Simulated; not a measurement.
**Pb (fcc type): a single-point run**

Aim: a sound single-point run of Pb (fcc type).

Method: DFT, PBEsol, PAW with the program's default frozen-core files, scalar-relativistic.

1 further run of the same task is left out (it didn't finish). Runs told in other sessions of the task aren't counted.

**Experimental background.**

Face-centred cubic lead: measured values for comparison with calculation

The experimental lattice constant is quoted as 4.95 Å [5] and the nearest-neighbour distance as 3.5 Å [7]; the two agree geometrically. The former matches the usual room-temperature constant, which thermal expansion and zero-point motion put roughly 0.04 Å above that of a static lattice.

X-ray photoemission places Pb 4f₇/₂ at 136.86 eV below the Fermi level in a sputter-cleaned foil [1], and at 136.9 eV in a film of nominally 8 nm on the carbon buffer layer of SiC, at room temperature [2]. The film's 4f spin-orbit splitting is 4.86 eV [2], a direct check on the treatment of the core. In a partly oxidised Sn-Pb deposit on silicon, the metallic components lie at 136.9 and 141.9 eV, with C 1s set to 284.5 eV [3]. Their separation of 5.0 eV is a less suitable reference for pure lead, since the deposit is mixed and its spectrum also holds oxide components.

Tunnelling at 2.1 K between a silver-capped lead tip and film shows strong-coupling features at 4.5 and 8.5 meV, measured from the gap edge at 2Δ and matched to transverse and longitudinal phonons [4]. They are best set beside peaks in the phonon density of states, not single modes.

The superconducting transition lies at about 7.24 K in the resistance of a 200 nm film [9], and is quoted as 7.2 K for elemental lead at ambient pressure [5]. The specific-heat jump of 44.6 ± 0.5 mJ/mol/K comes from AC calorimetry in a pressure cell, which the source calls semi-quantitative because of the pressure medium and addenda [5]. The stated error is therefore no measure of absolute accuracy, and the value lies below the 52.9 to 57.5 mJ/mol/K that the source cites from the literature, which are the better reference.

The resistivity of a 50 nm film rises by 27.8 μΩ cm between 7 and 300 K, against a published bulk value of 21 μΩ cm [6]; it is a doubtful test of bulk transport.

Photoemission below 70 K from films on Bi-terminated Si(111) gives in-plane quantum-well masses of 2.75, 3.17 and 2.09 mₑ at 10, 12 and 19 monolayers; the 12-layer state lies 690 meV below the Fermi level [8]. These call for slab calculations that include the interface.

Sources

[1] "Unusual Valence State in the Antiperovskites Sr$_3$SnO and Sr$_3$PbO Revealed by X-ray Photoelectron Spectroscopy" (2019, arXiv:1909.12270)
[2] "Momentum microscopy of Pb-intercalated graphene on SiC: charge neutrality and electronic structure of interfacial Pb" (2022, arXiv:2204.07650)
[3] "Sn/Pb ratio variation in spherical structures deposited on silicon surface using plasma focus" (2023, doi:10.1016/j.heliyon.2023.e17098)
[4] "Josephson scanning tunneling microscopy: A local and direct probe of the superconducting order parameter" (2009, arXiv:0909.3112)
[5] "Use of Cernox thermometers in AC specific heat measurements under pressure" (2019, arXiv:1901.05089)
[6] "Vortex configurations in a Pb/Cu microdot with a 2x2 antidot cluster" (1998, arXiv:cond-mat/9806072)
[7] "On the floating of the topological surface state on top of a thick lead layer: The case of the Pb/Bi2Se3 interface" (2023, arXiv:2308.13316)
[8] "Controlling the effective mass of quantum well states in Pb/Si(111) by interface engineering" (2010, arXiv:1010.5371)
[9] "Experimental verification of contact-size estimates in point-contact spectroscopy on superconductor/ferromagnet heterocontacts" (2012, arXiv:1209.2821)

This is context; the session makes no direct comparison.

## 1. The system as given

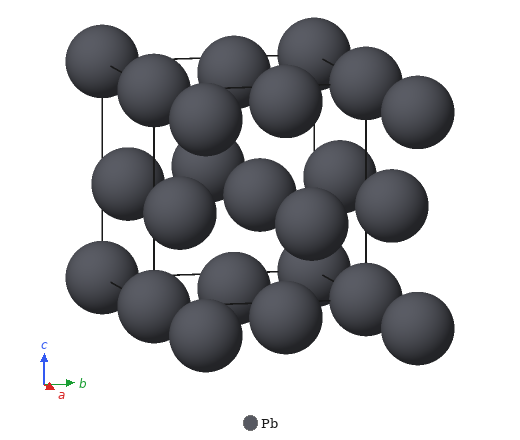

The starting structure, seen slightly off an axis (lead dark grey). 2×1×1 cells are drawn. Atoms on the faces are drawn again on the opposite ones. The cell drawn here is the conventional one.

Structure file:

```
CELL_PARAMETERS angstrom
0.00000 2.33724 2.33724
2.33724 0.00000 2.33724
2.33724 2.33724 0.00000
ATOMIC_POSITIONS crystal
Pb 0.00000 0.00000 0.00000
```

## 2. Running it

The input, input.yaml:

```yaml
crystal:
  lattice:
    - [0.0, 2.3372365409, 2.3372365409]
    - [2.3372365409, 0.0, 2.3372365409]
    - [2.3372365409, 2.3372365409, 0.0]
  atoms:
    - { symbol: Pb, position: [0.0, 0.0, 0.0] }
kpoints:
  mp_grid: { grid: [15, 15, 15] }
scf:
  Occupations: { method: fermi_dirac, width: 0.1 }
  max_iter: 75
hamiltonian:
  xc: pbesol
  pseudopotentials: { kind: paw }
output:
  forces: true
  stress: true
  eigenvalues: true
  populations: true
```

Command:

```sh
> dft run input.yaml --threads 1 --pin off --max-ram 2048MiB --backend cpu --events-out ev --progress --plain --runs-dir out
```

Output:

```text
Error: YAML parse error: error: line 11 column 3: unknown field `Occupations`, expected one of max_iter, algorithm, n_extra_bands, self_checks, convergence, lower_state_search, omitted_lower_state_checks, lower_solution_reach, mixing, occupations, eigensolver, initial_density, exx
  --> <input>:11:3
   |
 9 |   mp_grid: { grid: [15, 15, 15] }
10 | scf:
11 |   Occupations: { method: fermi_dirac, width: 0.1 }
   |   ^ unknown field `Occupations`, expected one of max_iter, algorithm, n_extra_bands, self_checks, convergence, lower_state_search, omitted_lower_state_checks, lower_solution_reach, mixing, occupations, eigensolver, initial_density, exx
12 |   max_iter: 75
13 | hamiltonian:
   |
```

Run time: 0.02 s. Hardware: 1 thread of Arm Neoverse V1, shared host; peak memory 0.021 GiB.

## 3. What went wrong

The run ended at the input check. The line that matters: «line 11 column 3: unknown field `Occupations`, expected one of max_iter, algorithm, n_extra_bands, self_checks, convergence, ...»

The parser met a name that isn't among its keywords: a slip in spelling.

The cure: write the keyword in its listed form.

## 4. Results

```
quantity           value
  ending         refused
   cause  a misspelt key
```

No usable result came of this run.
